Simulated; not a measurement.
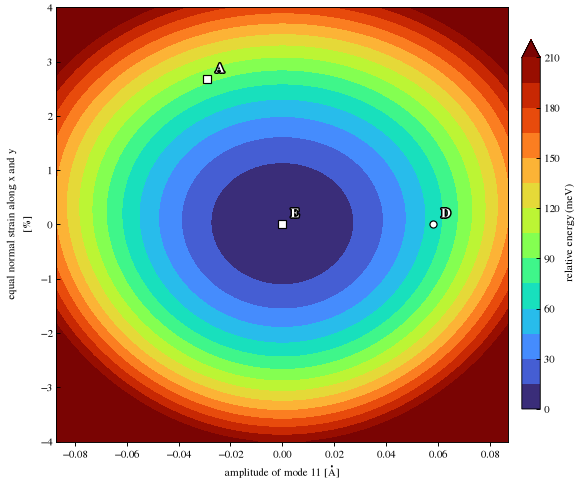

GaN (F-43m, No. 216; 4 atoms in the cell). 
- The energy is mapped over a normal mode and a strain (zone-centre modes of the 4-atom cell of this scan, which folds in the wave vector (0, 1/2, 1/2) of the primitive cell).
- Coordinates scanned: (1) amplitude of mode 11 (598 cm⁻¹), largest displacement in the unstrained cell; (2) equal normal strain along x and y.
- Nothing is relaxed (the pattern is fixed in fractional coordinates).
- Grid: 7 × 7 points; 28 points were computed and 21 follow by symmetry.
- Points are written as (first, second).
- Energies are in meV per cell, from the lowest grid point.
- Level of theory: DFT PBEsol, scalar-relativistic, plane waves, PAW. Settings: cutoff 520 eV, k-mesh 8×8×6 in the order of the run's cell vectors, gaussian smearing 0.05 eV, no spin polarisation.

The picture shows filled contours, one colour for all values above the top of the scale, lettered points. Between grid points the surface is interpolated.

**What kind of point is each of A, D, E: minimum, saddle, maximum or slope?**

A: on a slope; D: on a slope; E: minimum. (In these two coordinates alone; a stationary point may lie a little off the grid point.)

**Rank the lettered points by energy, lowest first.**

E (0 meV), D (66 meV), A (94 meV).

PAW datasets: the set soft_1.

Time and hardware: the run behind this (4 atoms in its input) took 9.6 min of wall time on one thread of Arm Neoverse N1. Command: `dft run input.yaml --threads 1 --pin off --max-ram 2048MiB --backend cpu --events-out ev --progress --plain --runs-dir out`. The host was shared, and the program was a development build.
